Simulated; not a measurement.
# Run report: ZrPbO3, single-point calculation

The run: single-point calculation of ZrPbO3 (5 atoms in the cell). Method and program: DFT, r2SCAN, plane waves, PAW, no spin polarisation.

The structure derives from a Materials Project entry. The geometry comes from this level: r2SCAN.

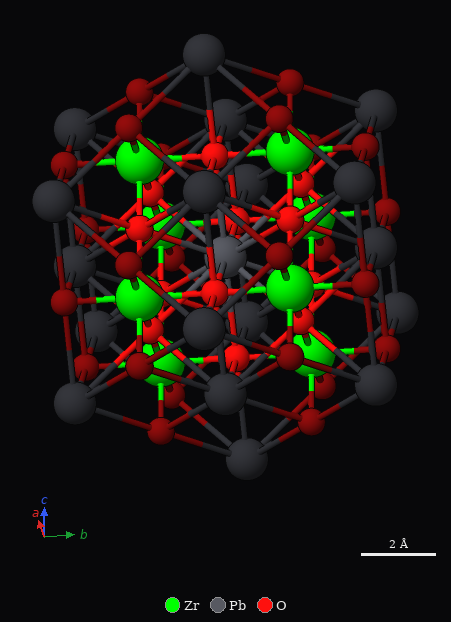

**Figure 1.** The input geometry (ball-and-stick view of the cell of the calculation, seen at an oblique angle; neighbours outside the cell are drawn fainter).

### Input file
```yaml
crystal:
  lattice:
    - [4.1595314997, 0.0, 0.0]
    - [0.0, 4.1595314997, 0.0]
    - [0.0, 0.0, 4.1595314997]
  atoms:
    - { symbol: Zr, position: [0.0, 0.0, 0.0] }
    - { symbol: Pb, position: [0.5, 0.5, 0.5] }
    - { symbol: O, position: [0.5, 0.0, 0.0] }
    - { symbol: O, position: [0.0, 0.0, 0.5] }
    - { symbol: O, position: [0.0, 0.5, 0.0] }
kpoints:
  mp_grid: { grid: [6, 6, 6] }
hamiltonian:
  xc: r2scan
scf:
  occupations: { method: fixed }
  n_extra_bands: 5
output:
  forces: true
  stress: true
  eigenvalues: true
```

Machine: 2 threads of Intel Xeon @ 2.50GHz (Skylake/Cascade Lake), 189 GiB of memory available, shared host.

Launch command:
```bash
dft run input.yaml --threads 2 --pin off --max-ram 3686MiB --backend cpu --events-out ev --progress --plain --runs-dir out
```

### The program's output
```
scf.n_extra_bands = 5 over 22 filled bands (N_el = 44.0): the run solves 27 bands
Engine: dft, x86_64-unknown-linux-gnu
Pseudopotentials: kind: paw
Pseudopotential: Zr, paw, valence charge 12, recommended cutoff 500 eV (meta_gga), Zr.paw
Pseudopotential: Pb, paw, valence charge 14, recommended cutoff 500 eV (meta_gga), Pb.paw
Pseudopotential: O, paw, valence charge 6, recommended cutoff 500 eV (meta_gga), O.paw
Functional definition: r2SCAN
  parameter k0 = 0.174
  parameter k1 = 0.065
  parameter a1 = 4.9479
  exchange = r2scan_x(k0 = k0, k1 = k1, a1 = a1)
  correlation = r2scan_c
Crystal: 5 atoms, lattice volume = 71.967 Å³
Basis set: ecut = 500 eV, 1839 PW (Γ), exchange–correlation on 128×128×128 points (64 copies of the dense FFT grid, shifted against one another)
Bands: 27, of which v1, the nominal top of the filled ones, is band 22 counted from 1 (21 counted from 0)
Symmetry: 48 space group operations
Space group: Pm-3m (ITA 221), of the structure as read, at distance tolerance 4.2e-5 Å
k-points: 20 of 216
Non-local potential: Zr, projectors of the file, l = 0: 3, l = 1: 2, l = 2: 2, l = 3: 2
Non-local potential: Pb, projectors of the file, l = 0: 2, l = 1: 2, l = 2: 2, l = 3: 2
Non-local potential: O, projectors of the file, l = 0: 2, l = 1: 2, l = 2: 1
PAW form: soft (Blöchl's): semilocal exchange-correlation on the pseudo side does not see the compensation charge
PAW frozen core: Zr, regenerated for the run's functional (the file was generated under x = pbe(κ = 0.804, μ = 0.2195149727645171), c = pbe(β = 0.06672455060314922))
PAW frozen core: Pb, regenerated for the run's functional (the file was generated under x = pbe(κ = 0.804, μ = 0.2195149727645171), c = pbe(β = 0.06672455060314922))
PAW frozen core: O, regenerated for the run's functional (the file was generated under x = pbe(κ = 0.804, μ = 0.2195149727645171), c = pbe(β = 0.06672455060314922))
PAW one-centre angular grid: Zr, 590 points (default); XC on 160 Gauss nodes
PAW one-centre angular grid: Pb, 590 points (default); XC on 160 Gauss nodes
PAW one-centre angular grid: O, 302 points (default); XC on 160 Gauss nodes
Initial density: superposition of atomic densities (neutral atoms: chi_scale 0, normalization atom), corrected by the library's trained network
Initial wavefunctions: pseudopotential atomic-orbital guess
Functional: x = r2scan, c = r2scan; τ floored in thin density (d = 2e-4 eV/Å³)
SCF iter   1: F=—  HF=-17827.051140 eV  |F-HF|=—  |Δ(HF+E_count)|=         —  Δρ=1.17e-2  dr2=1.16e-1  dr2_τ=2.24e-1  ethr=1.77e-3  ⟨swp⟩=4.8  Hψ=1959  notcnv=0  defer=48
preconditioner: auto → Resta (q_TF=auto, 2.513 Å⁻¹)  ε∞=3.9  [insulator: Δε(μ)=3.020 eV  Ē_g=16.731 eV  n_scr=18 (ndim 8)  ℏωp=28.4 eV  f_vac=0.000  ε∞_Penn≈3.9]
SCF iter   2: F=—  HF=-17827.104110 eV  |F-HF|=—  |Δ(HF+E_count)|=   5.30e-2  Δρ=5.58e-3  dr2=9.60e-3  dr2_τ=4.20e-3  ethr=2.63e-4  ⟨swp⟩=2.1  Hψ=1078  notcnv=0  defer=50
SCF iter   3: F=—  HF=-17827.103479 eV  |F-HF|=—  |Δ(HF+E_count)|=   6.31e-4  Δρ=2.25e-3  dr2=2.51e-3  dr2_τ=2.21e-4  ethr=2.18e-5  ⟨swp⟩=2.1  Hψ=999  notcnv=0  defer=54
SCF iter   4: F=—  HF=-17827.103220 eV  |F-HF|=—  |Δ(HF+E_count)|=   2.59e-4  Δρ=4.64e-4  dr2=9.44e-5  dr2_τ=1.34e-5  ethr=5.70e-6  ⟨swp⟩=2.0  Hψ=766  notcnv=0  defer=54
SCF iter   5: F=—  HF=-17827.103247 eV  |F-HF|=—  |Δ(HF+E_count)|=   2.65e-5  Δρ=9.64e-5  dr2=7.15e-6  dr2_τ=6.94e-7  ethr=2.14e-7  ⟨swp⟩=3.0  Hψ=1039  notcnv=0  defer=29
SCF iter   6: F=—  HF=-17827.103248 eV  |F-HF|=—  |Δ(HF+E_count)|=   1.15e-6  Δρ=2.69e-5  dr2=5.12e-7  dr2_τ=5.59e-8  ethr=1.63e-8  ⟨swp⟩=2.0  Hψ=869  notcnv=0  defer=35
SCF iter   7: F=-17827.103248 eV  HF=-17827.103248 eV  |F-HF|=3.97e-8  |Δ(HF+E_count)|=   4.42e-9  Δρ=9.54e-6  dr2=6.69e-8  dr2_τ=2.59e-9  ethr=2.27e-10  ⟨swp⟩=9.9  Hψ=2531  notcnv=0
SCF 1 converged in 7 iterations: F = -17827.103248 eV  dr2 = 6.69e-8
  greatest PAW one-centre occupation: 0.992 electrons in one spin orbital (limit 2), on the Zr atom at site 0 (counted from 0), in its partial waves of l = 1
SCF converged after 7 iterations
Free energy (F): -17827.103248 eV
Harris-Foulkes:  -17827.103248 eV  (|F-HF|=3.97e-8)
Internal energy: -17827.103248 eV  (E = F + TS)
E sigma→0 (E₀):  -17827.103248 eV
Fermi energy:    9.279609 eV
--- Per-component energies (eV) ---
  E_band       = -157.013381
  E_kinetic    = 1149.302543
  E_local      = -2513.424045  (includes V_loc(G=0)·N_el)
  E_nonlocal   = 567.438301
  E_hartree    = 899.316126
  E_xc         = -587.976539
  E_vxc        = -677.878693  (∫ρ·V_xc dr)
  E_paw        = -13878.169846  (= ΣΔE_a)
  E_vpaw       = -524.525861  (= ΣTr[D̂ρ^β])
  E_aug_tail   = 0.002861  (compensation charges beyond the density's cutoff)
  E_vtau       = 43.434287  (kinetic-family band-sum trace: ∫τ·v_τ [+ j·A + Jᵃ·Aᵃ] dr)
  E_ewald      = -3464.297587
  E_core_change = 0.704938  (= ΣΔE_core)
  E_smearing   = -0.000000  (= −TS)
  E_closure    = 0.000000  (closes the sum)
  Σ components = -17827.103248   (vs F -17827.103248, Δ=0.00e0)
--- Forces (eV/Å), atoms counted from 1 ---
  atom   1  Zr    -0.00000000    -0.00000000    -0.00000000
  atom   2  Pb     0.00000000    -0.00000000     0.00000000
  atom   3  O      0.00000000    -0.00000000    -0.00000000
  atom   4  O      0.00000000     0.00000000     0.00000000
  atom   5  O      0.00000000     0.00000000     0.00000000
  max |Σ_I F_I| component: 3.18e-29 eV/Å
--- Stress (GPa, compression-positive) ---
        0.002906      -0.000000      -0.000000
        0.000000       0.002906       0.000000
        0.000000      -0.000000       0.002906
  P = ⅓ Tr σ = 0.0029 GPa (0.029 kbar)
--- Band table (eV; the first three rows and the last of 20) ---
  k-point 0: bands = ["-39.1494", "-16.6084", "-16.6084", "-16.6084", "-8.4537", "-8.0432", "-8.0432", "-7.0390", "-7.0390", "-7.0390", "-6.9495", "-6.9495", "3.0807", "6.7697", "6.7697", "6.7697", "8.2469", "8.2469", "8.2469", "8.8311", "8.8311", "8.8311", "13.5280", "13.5280", "13.5280", "16.2287", "16.2287"]
  k-point 1: bands = ["-39.1484", "-16.6923", "-16.6066", "-16.6066", "-8.3522", "-8.0141", "-7.8575", "-7.0436", "-7.0436", "-7.0385", "-6.9811", "-6.9281", "2.8416", "6.7998", "6.7998", "6.8956", "8.0791", "8.0791", "8.1873", "8.2672", "8.7918", "8.7918", "13.5392", "14.0196", "14.0196", "14.9272", "16.0909"]
  k-point 2: bands = ["-39.1464", "-16.8511", "-16.6032", "-16.6032", "-8.2432", "-7.9498", "-7.4230", "-7.0527", "-7.0527", "-7.0503", "-7.0377", "-6.8255", "2.4474", "5.9928", "6.8248", "6.8248", "7.8024", "7.8024", "8.0727", "8.6421", "8.7837", "8.7837", "13.0880", "13.5620", "14.7509", "14.7509", "16.0850"]
  k-point 19: bands = ["-39.1375", "-16.9083", "-16.9083", "-16.9083", "-7.3871", "-7.3871", "-7.3871", "-7.0142", "-7.0142", "-6.4769", "-6.4769", "-6.4769", "3.3674", "4.7845", "4.7845", "4.7845", "5.3047", "5.3047", "5.7583", "9.2549", "9.2549", "9.2549", "15.4297", "15.4297", "15.4297", "17.0262", "17.0262"]
```

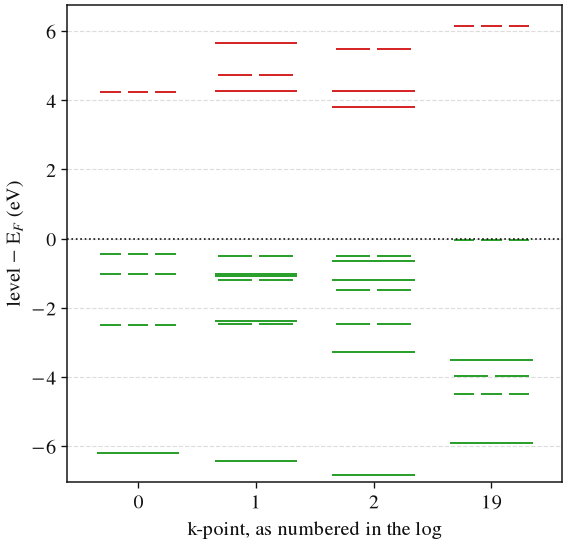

**Figure 2.** Kohn–Sham levels near the Fermi level (dotted) at the few k-points that the log prints; levels within 0.02 eV of each other stand side by side. Among these points the highest filled and lowest empty levels are 3.83 eV apart; the gap on the full mesh, 2.85 eV, has an edge at a point that isn't printed.

### Results in brief

| quantity | value |
| --- | --- |
| outcome | converged |
| space group (tolerance 0.01 Å) | Pm-3m (221) |
| electrons treated | 44 |
| free energy | −17827.1032 eV |
| Fermi energy | 9.280 eV |
| gap on the k-point mesh | 2.85 eV |
| pressure | 0.00 GPa |
| largest force (length of the vector) | under 0.001 eV/Å |
| wall time | 7 s (CPU time 12 s) |
| peak memory | 0.54 GiB |

Spin–orbit coupling is left out, which matters for Pb.
